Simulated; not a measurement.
# Au(CO)(SMe) (C2H3AuOS): one molecule under many settings, part 2 of 2

Gaussian basis; the settings change from run to run.

**8. r2SCAN/def2-mTZVPP**

Set apart from the defaults: charge +1, multiplicity 2, the search for lower states set to light.

in.yaml

```yaml
crystal:
  periodic: [false, false, false]
  atoms:
    - {symbol: Au, position_ang: [0.467491, -0.914160, 1.068521]}
    - {symbol: C, position_ang: [0.411831, -1.013839, 2.994198]}
    - {symbol: O, position_ang: [0.355802, -1.035136, 4.144221]}
    - {symbol: S, position_ang: [0.559284, -0.842492, -1.216707]}
    - {symbol: C, position_ang: [-0.317680, 0.716401, -1.657658]}
    - {symbol: H, position_ang: [-1.373689, 0.702359, -1.327983]}
    - {symbol: H, position_ang: [-0.293623, 0.780053, -2.762780]}
    - {symbol: H, position_ang: [0.190583, 1.606814, -1.241821]}
basis:
  gaussian: {orbitals: def2-mTZVPP}
total_charge: 1
magnetization: {spin_polarized: true, initial_magnetization: 1}
hamiltonian: {xc: {name: r2SCAN}}
scf: {lower_state_search: light}
output: {forces: true}
```

Command:

```console
$ dft run in.yaml --threads 2 --pin off --events-out ev --progress --plain --max-ram 4352MiB
```

Standard output, shortened:

```text
Functional definition: r2SCAN
  name "r2SCAN"
  cite "Furness, Kaplan, Ning, Perdew & Sun, J. Phys. Chem. Lett. 11, 8208 (2020) doi:10.1021/acs.jpclett.0c02405"
  cite "Furness, Kaplan, Ning, Perdew & Sun, J. Phys. Chem. Lett. 11, 9248 (2020) doi:10.1021/acs.jpclett.0c03077"
  parent r2scan
[...]
1267 factors; their error is unknown
[...]
mean field -18692.23151913 eV, -686.9268382784 hartree, gradient 3.9e-5 eV, S^2 0.756324; 1 other end points of the search recorded, 0 dependent functions left out
[...]
reference -18692.23153405 eV, -686.9268388268 hartree; 29, 28 occupied and 111, 112 virtual orbitals, 1267 factors
Total energy: -18692.23153405 eV, -686.9268388268 hartree
Atom 0 at     0.467491    -0.914160     1.068521 Å, force     0.034472    -0.030068    -0.285008 eV/Å
Atom 1 at     0.411831    -1.013839     2.994198 Å, force    -0.203249    -0.026124     3.669563 eV/Å
Atom 2 at     0.355802    -1.035136     4.144221 Å, force     0.172008     0.017825    -3.058520 eV/Å
Atom 3 at     0.559284    -0.842492    -1.216707 Å, force    -0.363616     0.659272    -0.284523 eV/Å
Atom 4 at    -0.317680     0.716401    -1.657658 Å, force    -0.022892     0.106980    -0.772159 eV/Å
Atom 5 at    -1.373689     0.702359    -1.327983 Å, force     0.462834    -0.161246     0.115355 eV/Å
Atom 6 at    -0.293623     0.780053    -2.762780 Å, force     0.018328    -0.080042     0.530760 eV/Å
Atom 7 at     0.190583     1.606814    -1.241821 Å, force    -0.097886    -0.486597     0.084532 eV/Å
Dipole moment:    -0.214622     0.426736    -0.555302 e Å
```

Wall time 13 s (2 threads of AMD EPYC 7R43, shared host).

Largest force 3.675 eV/Å, ⟨S²⟩ 0.756.

**9. B3LYP5/def2-TZVP**

This run has multiplicity 3.

in.yaml, as its differences from that of step 8:

```diff
@@ -12,7 +12,5 @@
 basis:
-  gaussian: {orbitals: def2-mTZVPP}
-total_charge: 1
-magnetization: {spin_polarized: true, initial_magnetization: 1}
-hamiltonian: {xc: {name: r2SCAN}}
-scf: {lower_state_search: light}
+  gaussian: {orbitals: def2-TZVP}
+magnetization: {spin_polarized: true, initial_magnetization: 2}
+hamiltonian: {xc: {name: B3LYP5}}
 output: {forces: true}
```

Same command.

Standard output, shortened:

```text
Functional definition: B3LYP5
  name "B3LYP5"
  cite "Stephens, Devlin, Chabalowski & Frisch, J. Phys. Chem. 98, 11623 (1994) doi:10.1021/j100096a001"
  cite "Becke, Phys. Rev. A 38, 3098 (1988) doi:10.1103/PhysRevA.38.3098"
  cite "Lee, Yang & Parr, Phys. Rev. B 37, 785 (1988) doi:10.1103/PhysRevB.37.785"
  cite "Vosko, Wilk & Nusair, Can. J. Phys. 58, 1200 (1980) doi:10.1139/p80-159"
[...]
1304 factors; their error is unknown
[...]
mean field -18695.09227957 eV, -687.0319692854 hartree, gradient 6.4e-6 eV, S^2 2.006139; 5 other end points of the search recorded, 0 dependent functions left out
[...]
reference -18695.09255159 eV, -687.0319792821 hartree; 30, 28 occupied and 158, 160 virtual orbitals, 1304 factors
Total energy: -18695.09255159 eV, -687.0319792821 hartree
Atom 0 at     0.467491    -0.914160     1.068521 Å, force     0.013180     0.058377    -0.796933 eV/Å
Atom 1 at     0.411831    -1.013839     2.994198 Å, force     0.174073    -0.253921    -0.463845 eV/Å
Atom 2 at     0.355802    -1.035136     4.144221 Å, force    -0.124125     0.102836     1.098599 eV/Å
Atom 3 at     0.559284    -0.842492    -1.216707 Å, force    -0.278229     0.427082     0.558100 eV/Å
Atom 4 at    -0.317680     0.716401    -1.657658 Å, force    -0.115708     0.295902    -1.047680 eV/Å
Atom 5 at    -1.373689     0.702359    -1.327983 Å, force     0.564130    -0.137932     0.120549 eV/Å
Atom 6 at    -0.293623     0.780053    -2.762780 Å, force    -0.064141     0.070213     0.451340 eV/Å
Atom 7 at     0.190583     1.606814    -1.241821 Å, force    -0.169182    -0.562557     0.079871 eV/Å
Dipole moment:    -0.141704     0.352341    -1.060910 e Å
```

It took 25 s on 2 threads of AMD EPYC 7R43, shared host; peak memory 0.62 GiB.

Largest force 1.110 eV/Å, dipole 5.41 D, ⟨S²⟩ 2.006.

**10. r2SCANh/def2-SVP**

This run has atoms shaken by 0.03 Å, D3(BJ) with three-body dispersion, the search for lower states set to light.

in.yaml

```yaml
crystal:
  periodic: [false, false, false]
  atoms:
    - {symbol: Au, position_ang: [0.507868, -0.862384, 1.072144]}
    - {symbol: C, position_ang: [0.413103, -0.972126, 3.027529]}
    - {symbol: O, position_ang: [0.356453, -1.100707, 4.158835]}
    - {symbol: S, position_ang: [0.540508, -0.835536, -1.202106]}
    - {symbol: C, position_ang: [-0.257775, 0.726749, -1.665305]}
    - {symbol: H, position_ang: [-1.343829, 0.719128, -1.303235]}
    - {symbol: H, position_ang: [-0.312902, 0.809014, -2.710524]}
    - {symbol: H, position_ang: [0.233214, 1.597867, -1.267956]}
basis:
  gaussian: {orbitals: def2-SVP}
hamiltonian: {xc: {name: r2SCANh}, dispersion: d3bjatm}
scf: {lower_state_search: light}
output: {forces: true}
```

Launched as before.

Standard output, shortened:

```text
Functional definition: r2SCANh
  name "r2SCANh"
  cite "Bursch, Neugebauer, Ehlert & Grimme, J. Chem. Phys. 156, 134105 (2022) doi:10.1063/5.0086040"
  cite "Furness, Kaplan, Ning, Perdew & Sun, J. Phys. Chem. Lett. 11, 8208 (2020) doi:10.1021/acs.jpclett.0c02405"
  cite "Furness, Kaplan, Ning, Perdew & Sun, J. Phys. Chem. Lett. 11, 9248 (2020) doi:10.1021/acs.jpclett.0c03077"
  parent r2scan
[...]
1059 factors; integrals over basis functions are off by at most 1.5e-3 eV
[...]
mean field -18690.86981947 eV, -686.8767967388 hartree, gradient 3.0e-5 eV, S^2 0.000000; 0 other end points of the search recorded, 0 dependent functions left out
[...]
reference -18690.86983042 eV, -686.8767971415 hartree; 29, 29 occupied and 78, 78 virtual orbitals, 1059 factors
Total energy: -18690.92895304 eV, -686.8789698575 hartree
Atom 0 at     0.507868    -0.862384     1.072144 Å, force    -0.248916     0.123562     0.518048 eV/Å
Atom 1 at     0.413103    -0.972126     3.027529 Å, force     0.201996    -0.224490     0.051653 eV/Å
Atom 2 at     0.356453    -1.100707     4.158835 Å, force    -0.044587     0.170599    -0.621472 eV/Å
Atom 3 at     0.540508    -0.835536    -1.202106 Å, force     0.334238    -0.223765    -0.115566 eV/Å
Atom 4 at    -0.257775     0.726749    -1.665305 Å, force    -2.130865    -0.479397     2.122568 eV/Å
Atom 5 at    -1.343829     0.719128    -1.303235 Å, force     1.292432     0.151209    -0.364763 eV/Å
Atom 6 at    -0.312902     0.809014    -2.710524 Å, force     0.178892    -0.067614    -1.896493 eV/Å
Atom 7 at     0.233214     1.597867    -1.267956 Å, force     0.416810     0.549898     0.306025 eV/Å
Dipole moment:    -0.155239     0.246489     0.490062 e Å
```

Run time: 5.5 s. Hardware: 2 threads of AMD EPYC 7R43, shared host.

Largest force 3.046 eV/Å, dipole 2.74 D.

**11. CAM-B3LYP/def2-SVPD**

in.yaml

```yaml
crystal:
  periodic: [false, false, false]
  atoms:
    - {symbol: Au, position_ang: [0.467491, -0.914160, 1.068521]}
    - {symbol: C, position_ang: [0.411831, -1.013839, 2.994198]}
    - {symbol: O, position_ang: [0.355802, -1.035136, 4.144221]}
    - {symbol: S, position_ang: [0.559284, -0.842492, -1.216707]}
    - {symbol: C, position_ang: [-0.317680, 0.716401, -1.657658]}
    - {symbol: H, position_ang: [-1.373689, 0.702359, -1.327983]}
    - {symbol: H, position_ang: [-0.293623, 0.780053, -2.762780]}
    - {symbol: H, position_ang: [0.190583, 1.606814, -1.241821]}
basis:
  gaussian: {orbitals: def2-SVPD}
hamiltonian: {xc: {name: CAM-B3LYP}}
scf: {omitted_lower_state_checks: [starts]}
output: {forces: true}
```

Same command.

Standard output, shortened:

```text
Functional definition: CAM-B3LYP
  name "CAM-B3LYP"
  cite "Yanai, Tew & Handy, Chem. Phys. Lett. 393, 51 (2004) doi:10.1016/j.cplett.2004.06.011"
  cite "Iikura, Tsuneda, Yanai & Hirao, J. Chem. Phys. 115, 3540 (2001) doi:10.1063/1.1383587"
  cite "Becke, Phys. Rev. A 38, 3098 (1988) doi:10.1103/PhysRevA.38.3098"
  cite "Lee, Yang & Parr, Phys. Rev. B 37, 785 (1988) doi:10.1103/PhysRevB.37.785"
  cite "Vosko, Wilk & Nusair, Can. J. Phys. 58, 1200 (1980) doi:10.1139/p80-159"
[...]
  # Exact exchange under (alpha + beta erf(omega r))/r, Becke's under what is left of 1/r.
[...]
1436 factors; integrals over basis functions are off by at most 1.3e-3 eV
454 factors; integrals over basis functions are off by at most 6.8e-5 eV
[...]
mean field -18690.64507584 eV, -686.8685375628 hartree, gradient 3.3e-5 eV, S^2 0.000000; 0 other end points of the search recorded, 0 dependent functions left out
[...]
reference -18690.64521914 eV, -686.8685428291 hartree; 29, 29 occupied and 120, 120 virtual orbitals, 1436 factors
Total energy: -18690.64521914 eV, -686.8685428291 hartree
Atom 0 at     0.467491    -0.914160     1.068521 Å, force     0.025999    -0.031688    -0.133061 eV/Å
Atom 1 at     0.411831    -1.013839     2.994198 Å, force    -0.162645    -0.009733     2.827984 eV/Å
Atom 2 at     0.355802    -1.035136     4.144221 Å, force     0.143182     0.018873    -2.584784 eV/Å
Atom 3 at     0.559284    -0.842492    -1.216707 Å, force    -0.103754     0.191601    -0.113156 eV/Å
Atom 4 at    -0.317680     0.716401    -1.657658 Å, force    -0.056674     0.108008    -0.106936 eV/Å
Atom 5 at    -1.373689     0.702359    -1.327983 Å, force     0.342110     0.002387    -0.109166 eV/Å
Atom 6 at    -0.293623     0.780053    -2.762780 Å, force    -0.025855     0.010846     0.355406 eV/Å
Atom 7 at     0.190583     1.606814    -1.241821 Å, force    -0.162364    -0.290294    -0.136287 eV/Å
Dipole moment:    -0.151678     0.203766     0.576291 e Å
Checks for a lower state left out: starts
```

It took 7 s on 2 threads of AMD EPYC 7R43, shared host.

Largest force 2.833 eV/Å, dipole 3.03 D.

**12. All runs side by side**

```csv
level,charge,multiplicity,geometry,functions,energy (eV),time
PBE0/def2-TZVP,1,2,relaxed,188,-18685.497,12 s
r2SCAN/def2-TZVP,0,1,relaxed,188,-18701.029,3.6 s
r2SCANh/def2-mTZVPP,0,1,scaled,140,-18699.141,5.5 s
MP2/def2-TZVP,0,1,relaxed,188,-18662.311,3.9 s
PBEsol/def2-TZVP,0,1,shaken,188,-18655.099,3.4 s
B3LYP/def2-SVPD,0,1,relaxed,149,-18695.788,5.5 s
r2SCAN/def2-mTZVPP,1,2,relaxed,140,-18692.232,13 s
B3LYP5/def2-TZVP,0,3,relaxed,188,-18695.093,25 s
r2SCANh/def2-SVP,0,1,shaken,107,-18690.929,5.5 s
CAM-B3LYP/def2-SVPD,0,1,relaxed,149,-18690.645,7 s
```

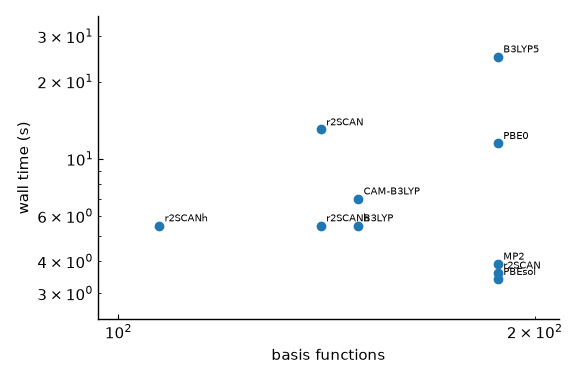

Wall time against the number of basis functions (shared host).

**13. Summary of results**

This closing draws on all 2 parts.

| quantity | value |
| --- | --- |
| runs | 10 |
| quickest | PBEsol/def2-TZVP, 3.4 s |
| slowest | B3LYP5/def2-TZVP, 25 s |
| spread of total energies, same state and geometry | 38.7 eV |
| dipole, same state and geometry | 2.52 to 3.03 D |

In words: Run time spans a factor of 7, from PBEsol/def2-TZVP to B3LYP5/def2-TZVP. The jobs differ in tasks and options as well as level. Total energies at one charge and spin differ by 39 eV between levels, so only differences within one level mean anything. At the PBE-D4/def2-SVP geometry and in the same state, runs without warnings or point charges leave forces up to 2.83 eV/Å (CAM-B3LYP/def2-SVPD), against 12.6 eV/Å where the atoms were moved.
